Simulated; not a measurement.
**Run report: Fe₃Co, single-point calculation**

System: Fe₃Co (P-6m2, 4 atoms in the cell).
Method: DFT PBE, scalar-relativistic, plane waves, PAW, spin-polarised.

The structure was made by a generator, so it may or may not be a known phase. Figures and captions count atoms from 1; the log counts them from 0 in places.

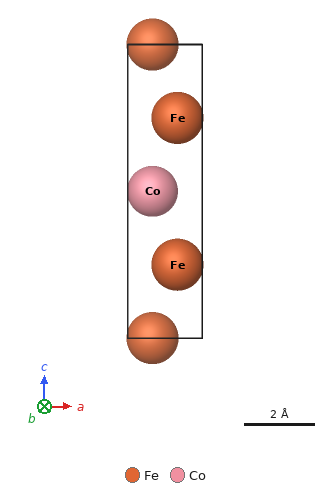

Fig. 1: The structure (spheres-only view of the cell of the calculation, along the b axis). An atom can appear more than once, as a periodic image.

## The input
```yaml
crystal:
  lattice:
    - [2.47174565, 0.0, 0.0]
    - [-1.23587283, 2.14059453, 0.0]
    - [0.0, 0.0, 8.40163537]
  atoms:
    - { symbol: Fe, position: [0.33333333, 0.66666667, 0.0], spin: 4.0 }
    - { symbol: Fe, position: [0.66666667, 0.33333333, 0.25], spin: -4.0 }
    - { symbol: Fe, position: [0.66666667, 0.33333333, 0.75], spin: -4.0 }
    - { symbol: Co, position: [0.33333333, 0.66666667, 0.5], spin: -3.0 }
basis:
  ecutwfc: 420
kpoints:
  mp_grid: { grid: [6, 6, 2] }
hamiltonian:
  xc: pbe
scf:
  occupations: { method: gaussian, width: 0.1 }
  lower_state_search: "off"
output:
  forces: true
  stress: true
  eigenvalues: true
  populations: true
magnetization:
  spin_polarized: true
```

Run on 4 threads of Intel Xeon @ 2.50GHz (Skylake/Cascade Lake), 189 GiB of memory available, shared host.

Launched with:
```bash
dft run input.yaml --threads 4 --pin off --max-ram 8192MiB --backend cpu --events-out ev --progress --plain --runs-dir out
```

## Output
```
Engine: dft, x86_64-unknown-linux-gnu
Pseudopotentials: kind: paw
Pseudopotential: Fe, paw, valence charge 16, recommended cutoff 420 eV (normal), Fe.paw
Pseudopotential: Co, paw, valence charge 17, recommended cutoff 420 eV (normal), Co.paw
Functional definition: PBE
  parameter kappa = 0.804
  parameter beta = 0.06672455060314922
  exchange = pbe_x(kappa = kappa, mu = beta*pi^2/3)
  correlation = pbe_c(beta = beta)
Crystal: 4 atoms, lattice volume = 44.453 Å³
Basis set: ecut = 420 eV, 839 PW (Γ), exchange–correlation on 36×36×120 points (8 copies of the dense FFT grid, shifted against one another)
Bands: 48, of which v1, the nominal top of the filled ones, is band 33 counted from 1 (32 counted from 0)
Symmetry: 12 space group operations
Space group: P-6m2 (ITA 187), of the structure as read, at distance tolerance 3.5e-5 Å
Magnetic group: BNS 187.209 (UNI 1439), of the structure as read, at distance tolerance 3.5e-5 Å
k-points: 14 of 72 (time reversal used)
Non-local potential: Fe, projectors of the file, l = 0: 3, l = 1: 2, l = 2: 3, l = 3: 1
Non-local potential: Co, projectors of the file, l = 0: 3, l = 1: 2, l = 2: 3, l = 3: 1
PAW form: soft (Blöchl's): semilocal exchange-correlation on the pseudo side does not see the compensation charge
PAW one-centre angular grid: Fe, 590 points (default); XC on 64 Gauss nodes
PAW one-centre angular grid: Co, 590 points (default); XC on 64 Gauss nodes
Initial density: superposition of atomic densities (chi_scale 0.1, normalization cell)
Starting moments: Σ|m| = 15 μB on 4 of 4 sites
Initial wavefunctions: pseudopotential atomic-orbital guess
Functional: x = pbe(κ = 0.804, μ = 0.2195149727645171), c = pbe(β = 0.06672455060314922)
iter 1 solved again at ethr=2.03e-3 eV; its pass at ethr=3.10e-3 eV (dr2=1.32e0 eV) is discarded
SCF iter   1: F=—  HF=-18565.732271 eV  |F-HF|=—  |Δ(HF+E_count)|=         —  Δρ=1.31e-1 (↑1.16e-1 ↓1.31e-1)  dr2=1.33e0  dr2_m=5.75e0  M=-4.214 μB ∫|m|=9.956 μB  β_m=0.30  ethr=2.03e-3  ⟨swp⟩=1.9  Hψ=6327  notcnv=0
Mixer restart at iter 1: flushing history
preconditioner: auto → none  [metal: Δε(μ)=0.013 eV  Ē_g=10.703 eV  σ=0.100 eV  W_gap=0.07  n_scr=6 (ndim 8)  ℏωp=32.0 eV  f_vac=0.000  D(μ)=6.68/eV (n_scr^D=96)  sad-step TF]
spin-set hold released at iteration 1 (the charge has settled, or the pull on large starting moments outlasts its swing): the magnetisation degrees of freedom join the quasi-Newton model from the next iteration; the mixer history was flushed
SCF iter   2: F=—  HF=-18566.159905 eV  |F-HF|=—  |Δ(HF+E_count)|=   4.28e-1  Δρ=1.02e-1 (↑8.70e-2 ↓1.02e-1)  dr2=2.98e-1  dr2_m=3.57e0  M=-4.035 μB ∫|m|=9.594 μB  β_m=0.65  ethr=2.03e-3  ⟨swp⟩=2.0  Hψ=1750  notcnv=0
SCF iter   3: F=—  HF=-18587.588746 eV  |F-HF|=—  |Δ(HF+E_count)|=    2.14e1  Δρ=5.66e-1 (↑5.66e-1 ↓2.06e-1)  dr2=6.80e2  dr2_m=1.57e1  M=-1.544 μB ∫|m|=3.968 μB  β_m=0.18  ethr=4.58e-4  ⟨swp⟩=4.0  Hψ=2934  notcnv=0  defer=178  recentre
SCF iter   4: F=—  HF=-18567.829603 eV  |F-HF|=—  |Δ(HF+E_count)|=    1.98e1  Δρ=1.42e-1 (↑9.87e-2 ↓1.42e-1)  dr2=4.50e1  dr2_m=1.94e0  M=-5.119 μB ∫|m|=8.886 μB  β_m=0.13  ethr=4.58e-4  ⟨swp⟩=3.7  Hψ=2978  notcnv=0  defer=234
SCF iter   5: F=—  HF=-18569.389325 eV  |F-HF|=—  |Δ(HF+E_count)|=    1.56e0  Δρ=2.06e-1 (↑2.06e-1 ↓1.54e-1)  dr2=5.82e1  dr2_m=2.54e0  M=-2.447 μB ∫|m|=6.186 μB  β_m=0.08  ethr=4.58e-4  ⟨swp⟩=3.1  Hψ=2777  notcnv=0  defer=189
SCF iter   6: F=—  HF=-18567.132620 eV  |F-HF|=—  |Δ(HF+E_count)|=    2.26e0  Δρ=5.32e-2 (↑5.32e-2 ↓5.32e-2)  dr2=5.97e0  dr2_m=1.29e-1  M=-2.182 μB ∫|m|=5.646 μB  β_m=0.12  ethr=4.58e-4  ⟨swp⟩=2.8  Hψ=2523  notcnv=0  defer=213
SCF iter   7: F=—  HF=-18567.086984 eV  |F-HF|=—  |Δ(HF+E_count)|=   4.56e-2  Δρ=2.58e-2 (↑2.58e-2 ↓1.18e-2)  dr2=3.44e-1  dr2_m=1.02e-1  M=-2.945 μB ∫|m|=7.092 μB  β_m=0.51  ethr=4.58e-4  ⟨swp⟩=2.4  Hψ=2344  notcnv=0  defer=211
SCF iter   8: F=—  HF=-18567.146810 eV  |F-HF|=—  |Δ(HF+E_count)|=   5.98e-2  Δρ=2.11e-2 (↑2.11e-2 ↓8.29e-3)  dr2=3.27e-1  dr2_m=6.09e-2  M=-2.917 μB ∫|m|=7.045 μB  β_m=0.75  ethr=4.58e-4  ⟨swp⟩=2.1  Hψ=1536  notcnv=0  defer=211
SCF iter   9: F=—  HF=-18567.189058 eV  |F-HF|=—  |Δ(HF+E_count)|=   4.22e-2  Δρ=1.61e-2 (↑1.61e-2 ↓5.59e-3)  dr2=2.21e-1  dr2_m=1.55e-2  M=-2.889 μB ∫|m|=6.996 μB  β_m=0.73  ethr=4.58e-4  ⟨swp⟩=2.0  Hψ=1322  notcnv=0  defer=211
SCF iter  10: F=—  HF=-18567.181100 eV  |F-HF|=—  |Δ(HF+E_count)|=   7.96e-3  Δρ=5.84e-3 (↑5.38e-3 ↓5.84e-3)  dr2=3.10e-2  dr2_m=6.48e-3  M=-2.854 μB ∫|m|=6.935 μB  β_m=0.76  ethr=3.39e-4  ⟨swp⟩=1.2  Hψ=1315  notcnv=0  defer=211
SCF iter  11: F=—  HF=-18567.187527 eV  |F-HF|=—  |Δ(HF+E_count)|=   6.43e-3  Δρ=6.56e-3 (↑6.25e-3 ↓6.56e-3)  dr2=2.26e-1  dr2_m=3.08e-3  M=-2.833 μB ∫|m|=7.049 μB  β_m=0.61  ethr=4.76e-5  ⟨swp⟩=2.0  Hψ=1673  notcnv=0  defer=211  recentre
SCF iter  12: F=—  HF=-18567.182195 eV  |F-HF|=—  |Δ(HF+E_count)|=   5.33e-3  Δρ=4.52e-3 (↑4.52e-3 ↓1.37e-3)  dr2=3.86e-2  dr2_m=2.70e-3  M=-2.864 μB ∫|m|=7.046 μB  β_m=0.46  ethr=4.76e-5  ⟨swp⟩=1.8  Hψ=1693  notcnv=0  defer=211
SCF iter  13: F=—  HF=-18567.183136 eV  |F-HF|=—  |Δ(HF+E_count)|=   9.41e-4  Δρ=4.11e-3 (↑2.79e-3 ↓4.11e-3)  dr2=4.03e-2  dr2_m=1.32e-3  M=-2.846 μB ∫|m|=7.129 μB  β_m=0.46  ethr=4.76e-5  ⟨swp⟩=1.1  Hψ=1311  notcnv=0  defer=211
SCF iter  14: F=—  HF=-18567.182139 eV  |F-HF|=—  |Δ(HF+E_count)|=   9.97e-4  Δρ=1.93e-3 (↑1.93e-3 ↓1.35e-3)  dr2=3.09e-3  dr2_m=3.77e-4  M=-2.828 μB ∫|m|=7.120 μB  β_m=0.39  ethr=4.76e-5  ⟨swp⟩=1.0  Hψ=1163  notcnv=0  defer=211
SCF iter  15: F=—  HF=-18567.182323 eV  |F-HF|=—  |Δ(HF+E_count)|=   1.84e-4  Δρ=2.00e-3 (↑2.00e-3 ↓1.45e-3)  dr2=7.60e-3  dr2_m=1.12e-4  M=-2.821 μB ∫|m|=7.119 μB  β_m=0.39  ethr=4.75e-6  ⟨swp⟩=1.0  Hψ=1217  notcnv=0  defer=211
SCF iter  16: F=—  HF=-18567.182062 eV  |F-HF|=—  |Δ(HF+E_count)|=   2.62e-4  Δρ=4.41e-4 (↑4.41e-4 ↓2.99e-4)  dr2=3.30e-4  dr2_m=1.48e-5  M=-2.815 μB ∫|m|=7.124 μB  β_m=0.70  ethr=4.75e-6  ⟨swp⟩=1.0  Hψ=1131  notcnv=0  defer=211
SCF iter  17: F=—  HF=-18567.182078 eV  |F-HF|=—  |Δ(HF+E_count)|=   1.66e-5  Δρ=4.59e-4 (↑4.59e-4 ↓1.59e-4)  dr2=1.86e-4  dr2_m=1.17e-5  M=-2.813 μB ∫|m|=7.130 μB  β_m=0.58  ethr=5.08e-7  ⟨swp⟩=1.5  Hψ=1183  notcnv=0  defer=211
SCF iter  18: F=—  HF=-18567.182072 eV  |F-HF|=—  |Δ(HF+E_count)|=   6.16e-6  Δρ=4.17e-4 (↑4.17e-4 ↓1.89e-4)  dr2=1.83e-4  dr2_m=6.78e-6  M=-2.813 μB ∫|m|=7.126 μB  β_m=0.41  ethr=2.85e-7  ⟨swp⟩=1.2  Hψ=1148  notcnv=0  defer=211
SCF iter  19: F=—  HF=-18567.182056 eV  |F-HF|=—  |Δ(HF+E_count)|=   1.58e-5  Δρ=9.57e-5 (↑9.57e-5 ↓7.56e-5)  dr2=1.22e-5  dr2_m=4.20e-7  M=-2.813 μB ∫|m|=7.126 μB  β_m=0.46  ethr=2.81e-7  ⟨swp⟩=1.0  Hψ=1147  notcnv=0  defer=211
SCF iter  20: F=—  HF=-18567.182078 eV  |F-HF|=—  |Δ(HF+E_count)|=   2.15e-5  Δρ=3.84e-5 (↑3.25e-5 ↓3.84e-5)  dr2=6.57e-6  dr2_m=7.76e-8  M=-2.813 μB ∫|m|=7.126 μB  β_m=0.35  ethr=1.87e-8  ⟨swp⟩=1.0  Hψ=1131  notcnv=0  defer=211
SCF iter  21: F=—  HF=-18567.182077 eV  |F-HF|=—  |Δ(HF+E_count)|=   2.27e-7  Δρ=1.29e-5 (↑8.29e-6 ↓1.29e-5)  dr2=1.33e-7  dr2_m=1.57e-8  M=-2.813 μB ∫|m|=7.126 μB  β_m=0.45  ethr=1.01e-8  ⟨swp⟩=1.0  Hψ=1131  notcnv=0  defer=211
SCF iter  22: F=-18567.182077 eV  HF=-18567.182077 eV  |F-HF|=3.43e-8  |Δ(HF+E_count)|=   1.14e-8  Δρ=8.91e-6 (↑8.91e-6 ↓4.74e-6)  dr2=4.38e-8  dr2_m=1.35e-8  M=-2.813 μB ∫|m|=7.126 μB  ethr=1.54e-10  ⟨swp⟩=8.8  Hψ=5516  notcnv=0
SCF 1 converged in 22 iterations: F = -18567.182077 eV  dr2 = 4.38e-8
  greatest PAW one-centre occupation: 1.001 electrons in one spin orbital (limit 2), on the Fe atom at site 0 (counted from 0), in its partial waves of l = 1
```

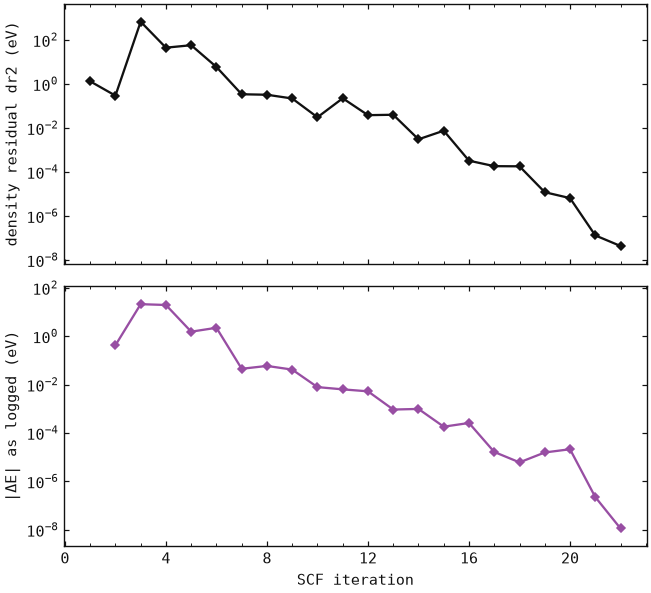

Fig. 2: Convergence of the self-consistent field: density residual dr2 and size of the energy change against the SCF iteration. The residual falls unevenly and jumps up by a factor of two or more 3 times on the way down.

```
SCF converged after 22 iterations
Magnetization: -2.8131 μB (31.0934 up, 33.9066 down)
Absolute magnetization: 7.1266 μB (∫|ρ↑−ρ↓|, with the PAW one-centre terms)
Spin contamination: 1.7159 ħ² per cell (⟨S²⟩ above its minimum at these occupations)
Per-site moments (μB) at R_I (Å): [(2.0004805849083995, 1.0195950819125528), (-1.7087076657403562, 1.0195950819125528), (-1.7087076657403573, 1.0195950819125528), (-1.4834776876725113, 1.0195950819125528)]
Free energy (F): -18567.182077 eV
Harris-Foulkes:  -18567.182077 eV  (|F-HF|=3.43e-8)
Internal energy: -18567.167139 eV  (E = F + TS)
E sigma→0 (E₀):  -18567.174608 eV
Entropy (-TS):   -0.014938 eV (-3.735 meV/atom)
Fermi energy:    18.887153 eV
--- Per-component energies (eV) ---
  E_band       = -867.436096
  E_kinetic    = 1508.010050
  E_local      = -8996.269215  (includes V_loc(G=0)·N_el)
  E_nonlocal   = 1104.103516
  E_hartree    = 3779.664843
  E_xc         = -513.770677
  E_vxc        = -662.107311  (∫ρ·V_xc dr)
  E_paw        = -5610.758349  (= ΣΔE_a)
  E_vpaw       = -1380.516370  (= ΣTr[D̂ρ^β])
  E_aug_tail   = 0.002571  (compensation charges beyond the density's cutoff)
  E_ewald      = -9838.149879
  E_smearing   = -0.014938  (= −TS)
  E_closure    = -0.000000  (closes the sum)
  Σ components = -18567.182077   (vs F -18567.182077, Δ=0.00e0)
--- Forces (eV/Å), atoms counted from 1 ---
  atom   1  Fe     0.00000000     0.00000000     0.00000000
  atom   2  Fe    -0.00000000    -0.00000000    -0.07633421
  atom   3  Fe    -0.00000000    -0.00000000     0.07633421
  atom   4  Co     0.00000000     0.00000000     0.00000000
  max |Σ_I F_I| component: 2.31e-17 eV/Å
--- Stress (GPa, compression-positive) ---
        0.603728       0.000000      -0.000000
        0.000000       0.603728       0.000000
       -0.000000       0.000000     -12.164911
  P = ⅓ Tr σ = -3.6525 GPa (-36.525 kbar)
--- Band table (eV; the first three rows and the last of 28) ---
  k-point 0 ↑: bands = ["-75.1308", "-69.4645", "-67.0450", "-67.0446", "-38.3798", "-38.3050", "-38.3050", "-35.6466", "-35.2156", "-35.2156", "-33.1937", "-33.1800", "-32.8698", "-32.8698", "-32.8695", "-32.8695", "10.1625", "12.1211", "12.4775", "14.2802", "16.4109", "16.5530", "16.5530", "17.2774", "17.4150", "17.4150", "17.6088", "18.0072", "18.0072", "18.3113", "18.4882", "18.4882", "18.5747", "18.5747", "19.4433", "19.4433", "20.2409", "20.2409", "20.3354", "20.3354", "25.7830", "32.9081", "33.1784", "40.3679", "41.0013", "41.2536", "41.8595", "43.3322"]
  k-point 1 ↑: bands = ["-75.1307", "-69.4645", "-67.0449", "-67.0447", "-38.3797", "-38.3050", "-38.3050", "-35.6466", "-35.2156", "-35.2156", "-33.1897", "-33.1839", "-32.8697", "-32.8697", "-32.8696", "-32.8696", "10.6994", "10.7831", "13.6968", "14.1001", "16.4863", "16.5526", "16.5526", "17.4092", "17.4092", "17.4844", "17.5448", "17.5787", "18.0281", "18.0281", "18.4009", "18.4009", "18.6808", "18.6808", "19.3888", "19.3888", "20.2657", "20.2657", "20.3317", "20.3317", "28.1772", "28.2565", "38.2016", "38.2896", "40.5923", "40.8787", "42.1992", "42.5355"]
  k-point 2 ↑: bands = ["-75.1205", "-69.4488", "-67.0283", "-67.0280", "-38.3753", "-38.3697", "-38.3219", "-35.6318", "-35.3130", "-35.2386", "-33.1776", "-33.1681", "-32.9745", "-32.9737", "-32.8945", "-32.8941", "11.1479", "12.9730", "13.2659", "14.8620", "16.2038", "16.3274", "16.4773", "17.0412", "17.1016", "17.3226", "17.5452", "17.8758", "18.0113", "18.3862", "18.3935", "18.4672", "18.7201", "19.0930", "19.4846", "19.5376", "20.1194", "20.2920", "20.3638", "22.2551", "25.8713", "33.6397", "33.7933", "35.9905", "37.4648", "37.8325", "39.8705", "40.5294"]
  k-point 13 ↓: bands = ["-76.8909", "-68.9590", "-68.9590", "-67.0905", "-40.2724", "-40.2710", "-40.0648", "-35.1326", "-35.1286", "-35.0645", "-35.0604", "-35.0602", "-35.0593", "-33.3114", "-33.2472", "-33.2462", "15.0596", "15.2897", "15.3392", "15.4751", "15.5183", "15.5200", "15.7167", "15.8727", "16.2424", "16.3597", "16.8156", "16.9387", "17.1626", "17.6819", "18.3625", "18.3785", "18.9902", "19.0500", "19.1212", "19.6334", "24.7651", "24.7739", "25.0302", "25.2785", "25.3365", "25.6478", "29.0901", "29.3779", "29.8336", "30.1032", "30.3084", "30.3421"]
--- Löwdin populations: 4 sites ---
  site symbol       q [e]    m [muB]
     0     Fe     15.7614     2.0650
     1     Fe     15.8247    -1.7336
     2     Fe     15.8247    -1.7336
     3     Co     16.7682    -1.4958
  spilling = 0.012631 (of n_electrons = 65.000000)
```

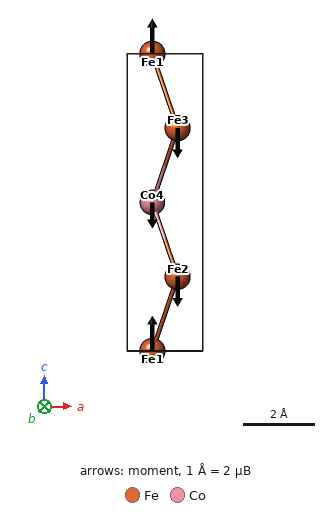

Fig. 3: Magnetic moments of the sites as black arrows (ball-and-stick view of the cell of the calculation, along the b axis; atoms are numbered from 1 in the order of the input); small moments hardly show. The run is collinear, so the axis drawn is arbitrary. Site moments: Fe1 (2.00 μB); Fe2, Fe3 (−1.71 μB); Co4 (−1.48 μB). They are counted near the atoms and needn't add up to the moment of the cell.

## Key numbers

| quantity | value |
| --- | --- |
| outcome | converged |
| space group (tolerance 0.01 Å) | P-6m2 (187) |
| electrons treated | 65 |
| free energy | −18567.1821 eV |
| Fermi energy | 18.887 eV |
| gap on the k-point mesh | none (metallic) |
| net moment of the cell | −2.81 μB |
| integrated absolute moment | 7.13 μB |
| pressure | −3.65 GPa |
| largest force (length of the vector) | 0.076 eV/Å |
| wall time | 6.5 s (CPU time 20 s) |
| peak memory | 0.41 GiB |

## Notes

The k-point mesh is coarse (a preliminary or cheap run), so energies and forces are approximate.
